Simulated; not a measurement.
**SrCl2: single-point calculation**

- system: SrCl2 (Fm-3m, 3 atoms in the cell)
- method: DFT, PBEsol, PAW with the program's default frozen-core files, scalar-relativistic; levels at fixed fractional wave vectors of a strained or displaced cell, no spin polarisation

The structure derives from an entry of the Crystallography Open Database. It belongs to a series of runs on one base structure; here: all lengths changed by -0.5 %, PAW files.

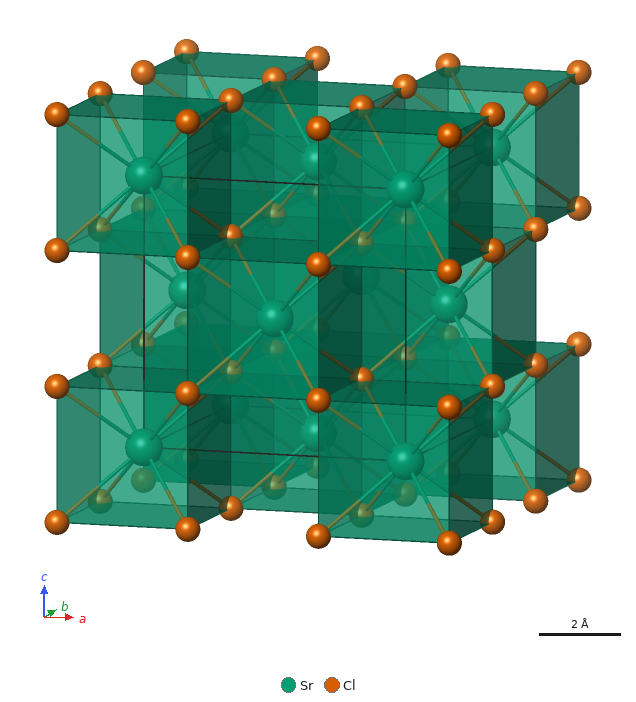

The input geometry (polyhedral view of the cell 4 times as large as that of the calculation, set on its symmetry axes, seen slightly off an axis; polyhedra are completed across the faces of the cell). An atom can appear more than once, as a periodic image.

### Input
```yaml
crystal:
  lattice:
    - [0.0, 3.43804437732, 3.43804437732]
    - [3.43804437732, 0.0, 3.43804437732]
    - [3.43804437732, 3.43804437732, 0.0]
  atoms:
    - { symbol: Sr, position: [0.0, 0.0, 0.0] }
    - { symbol: Cl, position: [0.25, 0.25, 0.25] }
    - { symbol: Cl, position: [0.75, 0.75, 0.75] }
kpoints:
  mp_grid: { grid: [6, 6, 6] }
scf:
  occupations: { method: fixed }
  convergence: { dr2_threshold: 1.0e-10 }
hamiltonian:
  xc: pbesol
  pseudopotentials: { kind: paw }
output:
  forces: true
  stress: true
  eigenstates:
    kpoints:
      - [0.0, 0.0, 0.0]
      - [0.0, -0.5, -0.5]
      - [-0.5, 0.0, -0.5]
      - [-0.5, -0.5, 0.0]
      - [-0.5, 0.0, 0.0]
      - [0.0, -0.5, 0.0]
      - [0.0, 0.0, -0.5]
      - [-0.5, -0.5, -0.5]
  eigenvalues: true
```

Launch command:
```bash
dft run input.yaml --threads 2 --pin off --max-ram 6144MiB --backend cpu --events-out ev --progress --plain --runs-dir out
```

### What the program printed
```
Engine: dft, aarch64-unknown-linux-gnu
Pseudopotentials: kind: paw
Pseudopotential: Sr, paw, valence charge 10, recommended cutoff 420 eV (normal), Sr.paw
Pseudopotential: Cl, paw, valence charge 7, recommended cutoff 420 eV (normal), Cl.paw
Functional definition: PBEsol
  exchange = pbesol_x
  correlation = pbesol_c
Crystal: 3 atoms, lattice volume = 81.276 Å³
Basis set: ecut = 420 eV, 1639 PW (Γ), exchange–correlation on 72×72×72 points (8 copies of the dense FFT grid, shifted against one another)
Bands: 16, of which v1, the nominal top of the filled ones, is band 12 counted from 1 (11 counted from 0)
Symmetry: 48 space group operations
Space group: Fm-3m (ITA 225), of the structure as read, at distance tolerance 4.3e-5 Å
k-points: 16 of 216
Non-local potential: Sr, projectors of the file, l = 0: 3, l = 1: 2, l = 2: 2
Non-local potential: Cl, projectors of the file, l = 0: 2, l = 1: 2, l = 2: 2
PAW form: soft (Blöchl's): semilocal exchange-correlation on the pseudo side does not see the compensation charge
PAW frozen core: Sr, regenerated for the run's functional, and the local potential with it (the file was generated under x = pbe(κ = 0.804, μ = 0.2195149727645171), c = pbe(β = 0.06672455060314922))
PAW frozen core: Cl, regenerated for the run's functional, and the local potential with it (the file was generated under x = pbe(κ = 0.804, μ = 0.2195149727645171), c = pbe(β = 0.06672455060314922))
PAW one-centre angular grid: Sr, 110 points (default); XC on 64 Gauss nodes
PAW one-centre angular grid: Cl, 110 points (default); XC on 64 Gauss nodes
Initial density: superposition of atomic densities (neutral atoms: chi_scale 0, normalization atom), corrected by the library's trained network
Initial wavefunctions: pseudopotential atomic-orbital guess
Functional: x = pbesol(κ = 0.804, μ = 0.12345679012345678), c = pbesol(β = 0.046)
SCF iter   1: F=—  HF=-5621.369837 eV  |F-HF|=—  |Δ(HF+E_count)|=         —  Δρ=4.04e-3  dr2=1.94e-2  ethr=1.77e-3  ⟨swp⟩=6.4  Hψ=1559  notcnv=0  defer=20
preconditioner: auto → none  [insulator: Δε(μ)=5.241 eV  Ē_g=14.018 eV  n_scr=14 (ndim 8)  ℏωp=19.3 eV  f_vac=0.081  ε∞_Penn≈2.9]
SCF iter   2: F=—  HF=-5621.365476 eV  |F-HF|=—  |Δ(HF+E_count)|=   4.36e-3  Δρ=1.20e-3  dr2=6.65e-4  ethr=8.07e-5  ⟨swp⟩=3.0  Hψ=567  notcnv=0  defer=29
SCF iter   3: F=—  HF=-5621.365543 eV  |F-HF|=—  |Δ(HF+E_count)|=   6.67e-5  Δρ=5.30e-4  dr2=1.20e-4  ethr=2.77e-6  ⟨swp⟩=3.2  Hψ=474  notcnv=0  defer=31
SCF iter   4: F=—  HF=-5621.365622 eV  |F-HF|=—  |Δ(HF+E_count)|=   7.89e-5  Δρ=1.29e-4  dr2=8.19e-6  ethr=4.99e-7  ⟨swp⟩=2.1  Hψ=358  notcnv=0  defer=29
SCF iter   5: F=—  HF=-5621.365640 eV  |F-HF|=—  |Δ(HF+E_count)|=   1.87e-5  Δρ=1.52e-5  dr2=1.25e-7  ethr=3.41e-8  ⟨swp⟩=2.6  Hψ=448  notcnv=0  defer=14
SCF iter   6: F=—  HF=-5621.365635 eV  |F-HF|=—  |Δ(HF+E_count)|=   5.02e-6  Δρ=1.65e-6  dr2=1.50e-9  ethr=5.22e-10  ⟨swp⟩=2.1  Hψ=406  notcnv=0  defer=1
SCF iter   7: F=-5621.365635 eV  HF=-5621.365635 eV  |F-HF|=1.27e-10  |Δ(HF+E_count)|=   1.19e-9  Δρ=3.67e-7  dr2=6.47e-11  ethr=1.00e-12  ⟨swp⟩=9.0  Hψ=1705  notcnv=0
SCF 1 converged in 7 iterations: F = -5621.365635 eV  dr2 = 6.47e-11
  greatest PAW one-centre occupation: 0.986 electrons in one spin orbital (limit 2), on the Sr atom at site 0 (counted from 0), in its partial waves of l = 0
NSCF: frozen V_eff on 8 k-points
SCF converged after 7 iterations
Free energy (F): -5621.365635 eV
Harris-Foulkes:  -5621.365635 eV  (|F-HF|=1.27e-10)
Internal energy: -5621.365635 eV  (E = F + TS)
E sigma→0 (E₀):  -5621.365635 eV
Fermi energy:    3.449700 eV
--- Per-component energies (eV) ---
  E_band       = -138.759297
  E_kinetic    = 568.458745
  E_local      = -1155.393646  (includes V_loc(G=0)·N_el)
  E_nonlocal   = 261.207818
  E_hartree    = 314.683106
  E_xc         = -384.906874
  E_vxc        = -405.987900  (∫ρ·V_xc dr)
  E_paw        = -3928.227561  (= ΣΔE_a)
  E_vpaw       = -36.410814  (= ΣTr[D̂ρ^β])
  E_aug_tail   = 0.000187  (compensation charges beyond the density's cutoff)
  E_ewald      = -1297.478622
  E_core_change = 0.291212  (= ΣΔE_core)
  E_smearing   = -0.000000  (= −TS)
  E_closure    = -0.000000  (closes the sum)
  Σ components = -5621.365635   (vs F -5621.365635, Δ=0.00e0)
--- Forces (eV/Å), atoms counted from 1 ---
  atom   1  Sr    -0.00000000     0.00000000    -0.00000000
  atom   2  Cl    -0.00000000     0.00000000     0.00000000
  atom   3  Cl    -0.00000000    -0.00000000     0.00000000
  max |Σ_I F_I| component: 1.73e-18 eV/Å
--- Stress (GPa, compression-positive) ---
        0.545686      -0.000000       0.000000
       -0.000000       0.545686       0.000000
        0.000000       0.000000       0.545686
  P = ⅓ Tr σ = 0.5457 GPa (5.457 kbar)
--- Band table (eV; the first three rows and the last of 16) ---
  k-point 0: bands = ["-29.1594", "-11.1988", "-11.1988", "-11.1988", "-9.9809", "-9.0220", "1.1325", "1.1325", "1.1325", "3.0920", "3.0920", "3.0920", "8.7542", "9.3980", "9.3980", "12.3237"]
  k-point 1: bands = ["-29.1582", "-11.3332", "-11.2033", "-11.2033", "-9.7784", "-9.0849", "1.2428", "1.2428", "1.3421", "2.7517", "2.9268", "2.9268", "9.3727", "9.6369", "9.6369", "11.3977"]
  k-point 2: bands = ["-29.1560", "-11.5222", "-11.2124", "-11.2124", "-9.5436", "-9.1073", "1.5181", "1.5181", "1.7394", "2.1850", "2.5689", "2.5689", "9.9990", "9.9990", "10.2278", "11.5170"]
  k-point 15: bands = ["-29.1535", "-11.5835", "-11.3679", "-11.2429", "-9.2652", "-9.0959", "0.6544", "1.1926", "1.7768", "2.5492", "3.0740", "3.3724", "9.2778", "10.5584", "10.6885", "10.8866"]
```

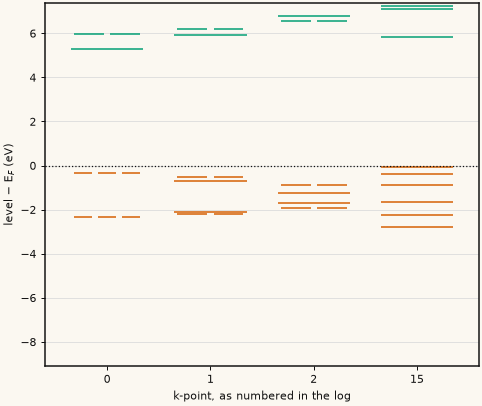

Kohn–Sham levels near the Fermi level (dotted) at the few k-points that the log prints; levels within 0.02 eV of each other stand side by side. Among these points the highest filled and lowest empty levels are 5.38 eV apart; the gap on the full mesh, 5.30 eV, has an edge at a point that isn't printed.

### Summary

| quantity | value |
| --- | --- |
| outcome | converged |
| space group (tolerance 0.01 Å) | Fm-3m (225) |
| electrons treated | 24 |
| free energy | −5621.3656 eV |
| Fermi energy | 3.450 eV |
| gap on the k-point mesh | 5.30 eV |
| pressure | 0.55 GPa |
| largest force (length of the vector) | under 0.001 eV/Å |
| hardware | 2 threads of Arm Neoverse V2, 24 GiB of memory available, shared host |
| wall time | 1.1 s (CPU time 2.1 s) |
| peak memory | 0.31 GiB |
